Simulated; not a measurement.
# AlN (P6_3mc): Ca_Al, q = +1, part 2 of 2

Wanted: the geometry of Ca_Al at charge +1 in AlN (P6_3mc), and the states that it brings. We take a cell of 72 host atoms with 1 Al taken out and 1 Ca put in.

Plane-wave PAW DFT, r2SCAN; relaxation and single points of a defect supercell at fixed charge in a uniform background.

So far. Step 2 (Relaxing the atoms, r2SCAN): After 80 cycles the residual stands at 1.1e-4, against 0.0063 at cycle 41 and a least value of 6.4e-5. The cap of 80 cycles in the input ended the loop.

### Step 3. Relaxing the atoms

Level of this step: plane-wave PAW DFT, r2SCAN; relaxation of all atoms of a defect supercell at fixed charge in a uniform background; PAW set soft_1.

Random displacements of about 0.05 Å break the site symmetry at the start, so that the relaxation can reach a distorted minimum if there is one. Forces are taken at one point at (¼, ¼, ¼). The cell holds 1 electron fewer than the neutral one, with a uniform background that keeps it neutral on the whole.

The mend: a small smearing, so that levels that cross can share an electron.

Input file qp1.relax_smeared/input.yaml:

```yaml
crystal:
  lattice:
    - [3.10652185, 3.0e-08, 0.0]
    - [-1.55326095, 2.69032682, 0.0]
    - [0.0, 0.0, 4.97823886]
  atoms:
    - { symbol: Al, position: [0.66666667, 0.33333333, 0.49920333] }
    - { symbol: Al, position: [0.33333333, 0.66666667, 0.99920333] }
    - { symbol: "N", position: [0.66666667, 0.33333333, 0.88079667] }
    - { symbol: "N", position: [0.33333333, 0.66666667, 0.38079667] }
  supercell: [3, 3, 2]
  defects: [{ substitution: { at: 33, symbol: Ca } }]
total_charge: 1
basis:
  ecutwfc: 500
  xc_grid: 2
hamiltonian:
  xc: r2scan
  pseudopotentials: { kind: paw, paw: { folder: soft_1 } }
kpoints:
  mp_grid: { grid: [1, 1, 1], shift: [0.25, 0.25, 0.25] }
scf:
  occupations: { method: fermi_dirac, width: 0.01 }
  max_iter: 80
output:
  forces: true
  charged_corrections: { epsilon: [4.49, 4.49, 4.72], static_epsilon: [8.15, 8.15, 9.65] }
relax:
  f_tol: 0.02
  max_steps: 80
  random_displacement: { amplitude: 0.05, seed: 9862 }
checkpoint:
  write: "../qp1.relax_smeared.run"
  compress: false
  write_wavefunctions: true
  write_every: 100000
```

On the command line:

```bash
$ dft run input.yaml --threads 4 --pin off --max-ram 7536MiB --backend cpu --events-out ev --progress --plain --runs-dir out
```

Numbers of over 12 decimals in the logs are rounded to 6 here.

What it wrote:

```text
[...]
Crystal: 72 atoms, lattice volume = 748.907 Å³
Basis set: ecut = 500 eV, 18913 PW (Γ), exchange–correlation on 144×144×150 points (8 copies of the dense FFT grid, shifted against one another)
Bands: 219, of which v1, the nominal top of the filled ones, is band 147 counted from 1 (146 counted from 0)
Symmetry: 1 space group operations
k-points: 1
[...]
SCF iter   1: F=—  HF=-34751.147814 eV  |F-HF|=—  |Δ(HF+E_count)|=         —  Δρ=1.38e-1  dr2=2.01e2  dr2_τ=1.97e1  ethr=3.10e-3  ⟨swp⟩=11.0  Hψ=1109  notcnv=0  defer=54
[...]
SCF iter  24: F=-34703.920684 eV  HF=-34703.920691 eV  |F-HF|=6.48e-6  |Δ(HF+E_count)|=   4.58e-6  Δρ=2.44e-5  dr2=7.33e-6  dr2_τ=3.37e-7  ethr=3.40e-9  ⟨swp⟩=2.0  Hψ=524  notcnv=0
SCF 1 converged in 24 iterations: F = -34703.920684 eV  dr2 = 7.33e-6
[...]
relax step   1: F+E_penalty+E_count = -34703.92068408 eV  Δ(F+E_penalty+E_count) = +0.000e0 eV  max|allowed force component| = 8.097e0 eV/Å  Δτ_max = 0.0000 Å  (24 SCF iters, dr2 threshold 1.00e-5 eV, accepted)
[... the SCF cycles and remarks between the steps are left out from here to the last step ...]
relax step   2: F+E_penalty+E_count = -34708.46995751 eV  Δ(F+E_penalty+E_count) = -4.549e0 eV  max|allowed force component| = 3.562e0 eV/Å  Δτ_max = 0.1882 Å  (15 SCF iters, dr2 threshold 1.00e-4 eV, accepted)
relax step   3: F+E_penalty+E_count = -34709.92864665 eV  Δ(F+E_penalty+E_count) = -1.459e0 eV  max|allowed force component| = 2.481e-1 eV/Å  Δτ_max = 0.1867 Å  (14 SCF iters, dr2 threshold 1.00e-4 eV, accepted)
relax step   4: F+E_penalty+E_count = -34709.94952695 eV  Δ(F+E_penalty+E_count) = -2.088e-2 eV  max|allowed force component| = 1.015e-1 eV/Å  Δτ_max = 0.0188 Å  (13 SCF iters, dr2 threshold 3.85e-6 eV, accepted)
relax step   5: F+E_penalty+E_count = -34709.95760915 eV  Δ(F+E_penalty+E_count) = -8.082e-3 eV  max|allowed force component| = 1.215e-1 eV/Å  Δτ_max = 0.0555 Å  (14 SCF iters, dr2 threshold 6.44e-7 eV, accepted)
relax step   6: F+E_penalty+E_count = -34709.96066351 eV  Δ(F+E_penalty+E_count) = -3.054e-3 eV  max|allowed force component| = 4.217e-2 eV/Å  Δτ_max = 0.0200 Å  (13 SCF iters, dr2 threshold 2.47e-6 eV, accepted)
relax step   7: F+E_penalty+E_count = -34709.96047411 eV  Δ(F+E_penalty+E_count) = +1.894e-4 eV  max|allowed force component| = 4.186e-2 eV/Å  Δτ_max = 0.0101 Å  (14 SCF iters, rejected (line search))
relax step   8: F+E_penalty+E_count = -34709.96066419 eV  Δ(F+E_penalty+E_count) = -6.796e-7 eV  max|allowed force component| = 4.225e-2 eV/Å  Δτ_max = 0.0000 Å  (13 SCF iters, accepted)
relax step   9: F+E_penalty+E_count = -34709.96046434 eV  Δ(F+E_penalty+E_count) = +1.998e-4 eV  max|allowed force component| = 4.285e-2 eV/Å  Δτ_max = 0.0102 Å  (14 SCF iters, rejected (line search))
relax step  10: F+E_penalty+E_count = -34709.96077999 eV  Δ(F+E_penalty+E_count) = -1.158e-4 eV  max|allowed force component| = 4.417e-2 eV/Å  Δτ_max = 0.0051 Å  (14 SCF iters, accepted)
relax step  11: F+E_penalty+E_count = -34709.96112545 eV  Δ(F+E_penalty+E_count) = -3.455e-4 eV  max|allowed force component| = 7.278e-3 eV/Å  Δτ_max = 0.0067 Å  (10 SCF iters, dr2 threshold 1.95e-6 eV, accepted)
iter 1 solved again at ethr=2.57e-10 eV; its pass at ethr=3.10e-3 eV (dr2=7.54e-7 eV) is discarded
[...]
SCF iter   6: F=-34709.961126 eV  HF=-34709.961126 eV  |F-HF|=6.77e-10  |Δ(HF+E_count)|=   3.02e-9  Δρ=4.19e-7  dr2=1.58e-9  dr2_τ=6.93e-11  ethr=3.40e-11  ⟨swp⟩=2.0  Hψ=381  notcnv=0
SCF 12 converged in 6 iterations: F = -34709.961126 eV  dr2 = 1.58e-9
relax step  12: F+E_penalty+E_count = -34709.96112613 eV  Δ(F+E_penalty+E_count) = -6.725e-7 eV  max|allowed force component| = 7.171e-3 eV/Å  Δτ_max = 0.0000 Å  (6 SCF iters, accepted)
NSCF: frozen V_eff on 1 k-points
the band table was solved once a step of the walk had ended and its energy, with any forces and stress, was formed, with the checks that follow a solve (1027 applications of the Hamiltonian). They found nothing against the state; [...]
[...]
SCF iter   2: F=-34709.961126 eV  HF=-34709.961126 eV  |F-HF|=4.20e-8  |Δ(HF+E_count)|=  7.42e-10  Δρ=1.78e-6  dr2=4.72e-8  dr2_τ=1.53e-9  ethr=1.00e-12  ⟨swp⟩=2.0  Hψ=370  notcnv=0
SCF 13 converged in 2 iterations: F = -34709.961126 eV  dr2 = 4.72e-8
[...]
SCF converged after 2 iterations
Free energy (F): -34709.961126 eV
[...]
Internal energy: -34709.944503 eV  (E = F + TS)
E sigma→0 (E₀):  -34709.952814 eV
Entropy (-TS):   -0.016623 eV (-0.231 meV/atom)
Fermi energy:    7.064607 eV
[...]
--- Forces (eV/Å), atoms counted from 1 ---
  atom   1  Al    -0.00045101    -0.00042695     0.00029588
  atom   2  Al     0.00337075     0.00205183     0.00464912
  [... 6 atoms left out ...]
  atom   9  Al    -0.00577402    -0.00493356    -0.00055065
  [... 1 atom left out ...]
  atom  11  N     -0.00055433     0.00507591     0.00032160
  [... 1 atom left out ...]
  atom  13  Al     0.00213138    -0.00110394    -0.00535748
  [... 20 atoms left out ...]
  atom  34  Ca     0.00337835    -0.00132915     0.00670617
  atom  35  N      0.00139365     0.00163523    -0.00014107
  [... 1 atom left out ...]
  atom  37  Al    -0.00245081     0.00057318    -0.00430984
  [... 2 atoms left out ...]
  atom  40  N      0.00166160    -0.00151910     0.00626944
  atom  41  Al     0.00051142     0.00714185    -0.00355876
  [... 1 atom left out ...]
  atom  43  N     -0.00379866    -0.00400956     0.00007059
  [... 1 atom left out ...]
  atom  45  Al     0.00072818    -0.00047296    -0.00486985
  [... 27 atoms left out ...]
  max |Σ_I F_I| component: 2.97e-2 eV/Å
--- Charged-cell corrections in eV (Makov–Payne, q = +1.000 e, ε = [8.150, 8.150, 9.650]) ---
  F (periodic)     = -34709.961126  (uncorrected; the corrections below are reported, never added to it)
  E_corr1          = +0.262777  (monopole, q²α_M/2ε̄L, of the cell on which ε is isotropic)
  F Makov-Payne    = -34709.698349  (F + E_corr1; no measured alignment; for a localised charge, not one spread in a band: unchecked)
  no potential alignment in this run, which stands beside a crystal: run the host's input off dft write-host-input, and read the two finished runs by dft place-levels (neither reads a slab, a wire or a sheet, whose cell leaves a vacuum)
--- Band table (eV) ---
[...]
--- Relaxed structure (12 steps of the walk, 10 accepted, 0 SCFs on fresh bases) ---
  F+E_penalty+E_count = -34709.96112613 eV   max|allowed force component| = 7.171e-3 eV/Å
  atoms:
    - { symbol: Al, position: [0.222593, 0.111045, 0.248934] }
    - { symbol: Al, position: [0.106711, 0.217710, 0.502123] }
    [... 6 atoms left out ...]
    - { symbol: Al, position: [0.215403, 0.440859, 0.243198] }
    [... 1 atom left out ...]
    - { symbol: N, position: [0.185545, 0.427777, 0.430600] }
    [... 1 atom left out ...]
    - { symbol: Al, position: [0.221663, 0.444265, 0.755137] }
    [... 20 atoms left out ...]
    - { symbol: Ca, position: [0.448241, 0.552646, 0.485527] }
    - { symbol: N, position: [0.578527, 0.422022, 0.429659] }
    [... 1 atom left out ...]
    - { symbol: Al, position: [0.557026, 0.443760, 0.756204] }
    [... 2 atoms left out ...]
    - { symbol: N, position: [0.445576, 0.555401, 0.712617] }
    - { symbol: Al, position: [0.559891, 0.785652, 0.243212] }
    [... 1 atom left out ...]
    - { symbol: N, position: [0.573251, 0.815621, 0.430682] }
    [... 1 atom left out ...]
    - { symbol: Al, position: [0.556673, 0.779251, 0.755166] }
    [... 27 atoms left out ...]
```

It took 4.8 min on 4 threads of Intel Xeon Platinum 8259CL at 2.50GHz (Skylake/Cascade Lake), shared host; peak memory 1.7 GiB.

Step by step:

| step | energy less that of the first step (eV) | largest force component (eV/Å) |
| --- | --- | --- |
| 1 | 0.0000 | 8.0970 |
| 2 | -4.5493 | 3.5621 |
| 3 | -6.0080 | 0.2481 |
| 4 | -6.0288 | 0.1015 |
| 5 | -6.0369 | 0.1215 |
| 6 | -6.0400 | 0.0422 |
| 7 | -6.0398 | 0.0419 |
| 8 | -6.0400 | 0.0422 |
| 9 | -6.0398 | 0.0428 |
| 10 | -6.0401 | 0.0442 |
| 11 | -6.0404 | 0.0073 |
| 12 | -6.0404 | 0.0072 |

Relaxation steps 7, 9 were tried and not accepted.

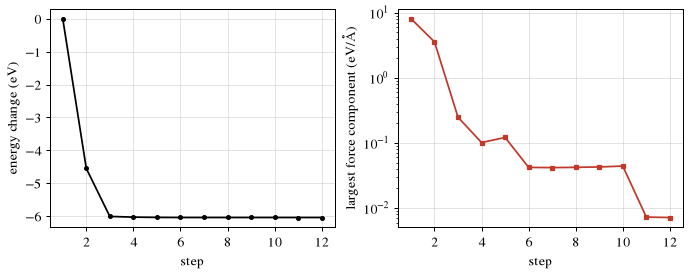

Energy and largest force along the relaxation.

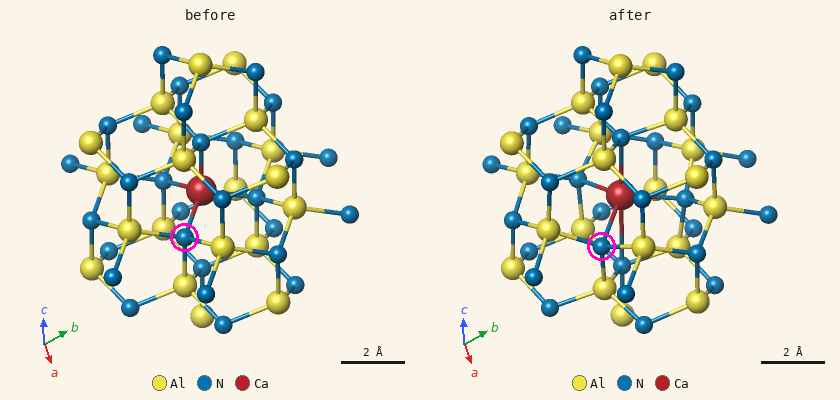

Before and after: the atoms that start within 5 Å of the centre. N35, which moves most, is ringed if it is among them.

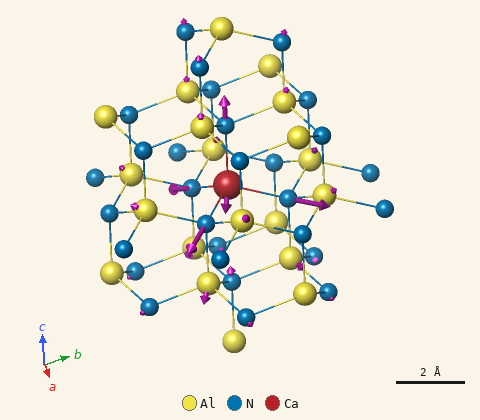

Displacements in the relaxation from the typed sites near the centre, exaggerated, the mean shift taken out; the longest in the cell stands for 0.38 Å.

The atoms that moved most (Å, from the sites as typed, ahead of the random displacement, the mean shift of all atoms taken out):

| atom | dx | dy | dz | length |
| --- | --- | --- | --- | --- |
| N35 | 0.312 | -0.182 | -0.108 | 0.377 |
| N43 | -0.018 | 0.305 | -0.098 | 0.320 |
| N11 | -0.271 | -0.135 | -0.099 | 0.318 |
| N40 | 0.005 | -0.002 | 0.220 | 0.220 |
| Ca34 | 0.042 | -0.024 | -0.141 | 0.150 |
| Al33 | 0.068 | -0.037 | -0.086 | 0.116 |
| N36 | 0.010 | -0.005 | 0.090 | 0.091 |
| Al41 | -0.003 | 0.063 | -0.065 | 0.090 |

The largest force component ends at 0.0072 eV/Å, within the tolerance of 0.02 eV/Å. The energy fell by 6.04 eV, counted from the randomly displaced start.

Neighbours of Ca34 at the end:

| atom | distance (Å) |
| --- | --- |
| N35 | 2.178 |
| N11 | 2.190 |
| N43 | 2.192 |
| N40 | 2.261 |
| N36 | 2.847 |
| Al33 | 3.040 |
| Al9 | 3.059 |
| Al41 | 3.059 |

### Step 4. Single point on the relaxed structure

Defect states can disperse in a cell of this size, so the energy is taken again at a 2×2×2 shifted mesh, on the relaxed structure. This run also reports how far each state near the gap is spread.

The sampling is now a 2×2×2 shifted mesh.

Input file qp1.point/input.yaml:

```yaml
crystal:
  checkpoint: "../qp1.relax_smeared.run"
  host: checkpoint
total_charge: 1
basis:
  ecutwfc: 500
  xc_grid: 2
hamiltonian:
  xc: r2scan
  pseudopotentials: { kind: paw, paw: { folder: soft_1 } }
kpoints:
  mp_grid: { grid: [2, 2, 2], shift: [0.5, 0.5, 0.5] }
scf:
  occupations: { method: fermi_dirac, width: 0.01 }
  max_iter: 80
output:
  forces: true
  eigenvalues: true
  charged_corrections:
    epsilon: [4.49, 4.49, 4.72]
    static_epsilon: [8.15, 8.15, 9.65]
    defect_position: [0.444444, 0.555556, 0.499602]
  eigenstates: { localisation: true }
  populations: true
  band_densities: [{ bands: [v1, v1] }, { bands: [c1, c1] }]
  write_density: true
  write_potential: true
  volumetric_format: npy
checkpoint:
  read: "../qp1.relax_smeared.run"
  write: "../qp1.point.run"
  compress: false
  write_wavefunctions: false
  write_every: 100000
```

What it wrote:

```text
[...]
crystal.checkpoint: the structure is that of <dir>, a `relax` run, at its step 12: its result, under r2scan at a charge of 1 e; 72 atoms read, 0 with a starting moment; crystal.structure_sha256 for this input is
[...]
Crystal: 72 atoms, lattice volume = 748.907 Å³
Basis set: ecut = 500 eV, 18913 PW (Γ), exchange–correlation on 144×144×150 points (8 copies of the dense FFT grid, shifted against one another)
Bands: 219, of which v1, the nominal top of the filled ones, is band 147 counted from 1 (146 counted from 0)
Symmetry: 1 space group operations
[...]
k-points: 4 of 8 (time reversal used)
[...]
Stability of the state it starts from, as read at its close in the unpolarized treatment: not read negative (Ritz values of 1 − χ₀K, real part plus size of imaginary part, from 1.1 to 42, by its mixing steps under no symmetry)
[...]
SCF iter  15: F=-34709.049753 eV  HF=-34709.049753 eV  |F-HF|=2.49e-8  |Δ(HF+E_count)|=   7.04e-9  Δρ=1.64e-6  dr2=3.07e-8  dr2_τ=5.67e-10  ethr=3.40e-11  ⟨swp⟩=12.8  Hψ=4921  notcnv=0
SCF 1 converged in 15 iterations: F = -34709.049753 eV  dr2 = 3.07e-8
[...]
SCF converged after 15 iterations
Free energy (F): -34709.049753 eV
[...]
Internal energy: -34709.031870 eV  (E = F + TS)
E sigma→0 (E₀):  -34709.040811 eV
Entropy (-TS):   -0.017883 eV (-0.248 meV/atom)
Fermi energy:    7.057186 eV
[...]
--- Forces (eV/Å), atoms counted from 1 ---
  atom   1  Al     0.07199113    -0.01474082    -0.01452093
  atom   2  Al     0.03812802     0.02187724    -0.00006684
  [... 7 atoms left out ...]
  atom  10  Al    -0.05736755     0.02663887    -0.00831002
  atom  11  N      0.08310122    -0.19367819    -0.00542526
  [... 1 atom left out ...]
  atom  13  Al     0.02483250    -0.02497174    -0.02026426
  [... 20 atoms left out ...]
  atom  34  Ca    -0.17269548     0.10979478     0.08710105
  atom  35  N      0.03044609    -0.00767468    -0.09051897
  atom  36  N     -0.04223698     0.02624988     0.00860912
  atom  37  Al     0.06053473    -0.02366813    -0.08185473
  [... 2 atoms left out ...]
  atom  40  N     -0.05973062     0.02826039     0.09968571
  [... 2 atoms left out ...]
  atom  43  N      0.19944782     0.01131959    -0.01356967
  [... 1 atom left out ...]
  atom  45  Al     0.01463158     0.00090921    -0.02554101
  [... 27 atoms left out ...]
  max |Σ_I F_I| component: 3.03e-2 eV/Å
[...]
F Makov-Payne    = n/a  (the rows are of the electrons' constant alone; dft place-levels tells what screens the charge)
[...]
--- Band table (eV) ---
[...]
[... further k-points left out ...]
--- Löwdin populations: 72 sites ---
  site symbol       q [e]
     0     Al      1.8500
     1     Al      1.8868
  [... 7 atoms left out ...]
     9     Al      1.8839
    10      N      6.0366
  [... 1 atom left out ...]
    12     Al      1.8842
  [... 20 atoms left out ...]
    33     Ca      8.1583
    34      N      6.0062
    35      N      6.0396
    36     Al      1.8862
  [... 2 atoms left out ...]
    39      N      6.1060
  [... 2 atoms left out ...]
    42      N      6.0345
  [... 1 atom left out ...]
    44     Al      1.8841
  [... 27 atoms left out ...]
  spilling = 0.008867 (of n_electrons = 294.000000)
--- Band densities, each state counted as filled ---
  window                                       electrons  max residual (eV)  cut levels
  bands: [v1, v1]                               2.000000             4.4e-9           0
  bands: [c1, c1]                               2.000000             2.5e-6           0
```

Elapsed: 1.7 min, on 4 threads; peak memory 4 GiB.

Under r2SCAN at a 2×2×2 shifted mesh the largest force component on this structure is 0.20 eV/Å, so it isn't at rest in these settings.

States next to the filling edge at the first k-point, on the run's own zero (eigenstates.tsv). The participation number counts the atoms that a state is spread over, of 72; bands count from 0.

| spin | band | energy (eV) | occupation | participation | largest share on | share |
| --- | --- | --- | --- | --- | --- | --- |
| both | 141 | 6.578 | 2.00 | 36.9 | N40 | 0.06 |
| both | 142 | 6.624 | 2.00 | 40.8 | N31 | 0.05 |
| both | 143 | 6.686 | 2.00 | 40.9 | N23 | 0.04 |
| both | 144 | 6.769 | 2.00 | 39.8 | N43 | 0.06 |
| both | 145 | 6.830 | 2.00 | 13.9 | N11 | 0.19 |
| both | 146 | 7.045 | 1.53 | 7.5 | N40 | 0.33 |
| both | 147 | 7.125 | 0.00 | 7.5 | N35 | 0.29 |
| both | 148 | 12.709 | 0.00 | 18.0 | Ca34 | 0.19 |
| both | 149 | 12.908 | 0.00 | 30.0 | Ca34 | 0.13 |
| both | 150 | 13.050 | 0.00 | 29.1 | Ca34 | 0.14 |
| both | 151 | 13.102 | 0.00 | 49.3 | Ca34 | 0.08 |

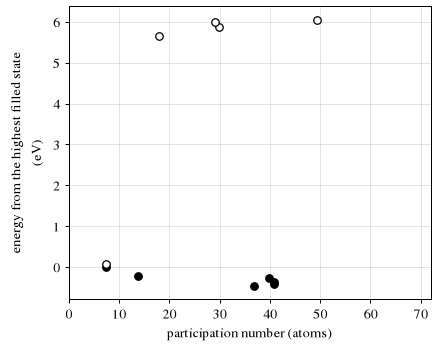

States next to the filling edge at the first k-point: energy against spread. Filled marks are occupied, open marks empty.

Valence electrons by atom (Löwdin), nearest atoms first, with the excess over far atoms of the same element, which can also hold differences between inequivalent host sites (the log counts sites from 0):

| atom | distance from the centre (Å) | electrons | excess |
| --- | --- | --- | --- |
| Ca34 | 0.15 | 8.158 | - |
| N40 | 2.12 | 6.106 | 0.050 |
| N11 | 2.20 | 6.037 | -0.020 |
| N43 | 2.21 | 6.034 | -0.022 |
| N35 | 2.27 | 6.006 | -0.050 |
| N36 | 2.99 | 6.040 | -0.017 |
| Al13 | 3.12 | 1.884 | 0.034 |
| Al45 | 3.12 | 1.884 | 0.033 |

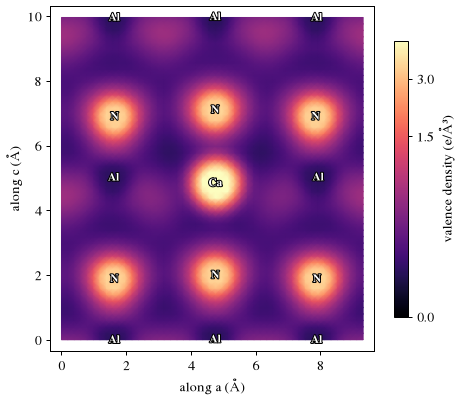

Valence density in the ac plane at fractional y = 0.556, through the centre, with atoms of Al and N and Ca within 0.45 Å of it. It is the smooth field of the valence electrons, not physical close to the nuclei. The colour scale is stretched toward low values.

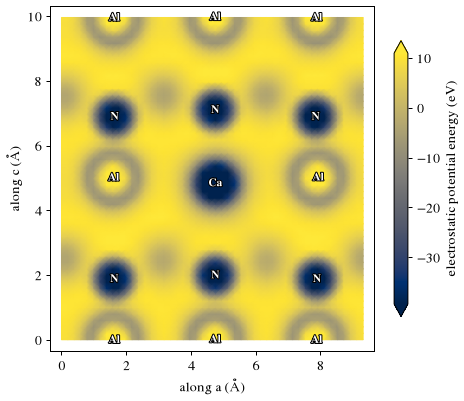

Electrostatic potential energy in the ac plane at fractional y = 0.556, through the centre, with atoms of Al and N and Ca within 0.45 Å of it. With pseudopotentials it is smooth inside the atoms' cores, unlike the true potential.

From the caveats of place-levels on the r2SCAN run of this state at a 2×2×2 shifted mesh, each cut to its opening words:

- charge +1: it parts from the run at its places by a charge that spreads by about 1.8 Å along one vector (1.4 Å or more is wide), by its potential at epsilon [4.49, 4.49, [...]
- charge +1: its alignment with the host at atomic sites is doubtful: the mean over the far sites moves by -0.0919 eV from their farther parts to their nearer, more than [...]
- charge +1: its displacements don't fall off away from the defect: farther atoms stand 0.017 Å off the host's places

### Step 5. Summary of results

```yaml
charge: +1
total_moment: none, the run has no spin polarisation
energy_over_the_lowest_state_of_this_charge_uncorrected: 0.45 eV
energy_gained_in_the_first_finished_relaxation_of_this_state_as_set_up: 6.04 eV, from the randomly displaced start
largest_displacement_from_the_ideal_sites: 0.38 Å
neighbours_of_ca34: N 2.18, N 2.19, N 2.19, N 2.26, N 2.85, Al 3.04, Al 3.06, Al 3.06 Å
correction_by_place_levels_image_charge_and_alignment_r2scan: 0.34 eV
move_of_ca34_off_its_site: 0.15 Å
states_at_the_filling_edge: filled in part
```

What this shows: At charge +1 the cell relaxes by 6.04 eV from its start (a figure that depends in part on that start) in its first finished relaxation; after the last one (r2SCAN) atoms stand up to 0.38 Å from the ideal sites. place-levels (r2SCAN) holds charge +1 at 2 μB (lowest) and 0 μB (0.43 eV over the lowest), and puts (+1/0) at 0.18 eV above the valence top, with a gap of 4.88 eV. Another run of this charge, with another spin or start, lies 0.45 eV lower under r2SCAN at a 2×2×2 shifted mesh, so this is not the ground state. The energy fell by 6.040 eV from the randomly displaced start; against the sites as typed, N35 ends farthest off, by 0.38 Å, once the mean shift is taken out. Under r2SCAN at a 2×2×2 shifted mesh, some levels at the filling edge are filled in part, under a smearing of 0.01 eV. Fixed occupations did not converge here, and a width of 0.01 eV did. Keep in mind: r2SCAN makes the gap too small and tends to spread out bound carriers; force components of up to 0.20 eV/Å remain in a run at the final settings.

[Logs are printed without paths, hosts, clocks, repeated set-up lines and the standing remarks that a program may print on its own settings, such as how far it seeks lower states.]

[Hosts, paths, dates, database ids (printed as entryN), source tags and the programs' standing remarks are cut or masked in the printed files.]

[A defect's name tells the site on which it was built; relaxed atoms can leave that site.]

[For some hosts the program warned that the k-mesh of the response run may be too coarse for force constants and the static dielectric constant; such warnings are not shown here.]
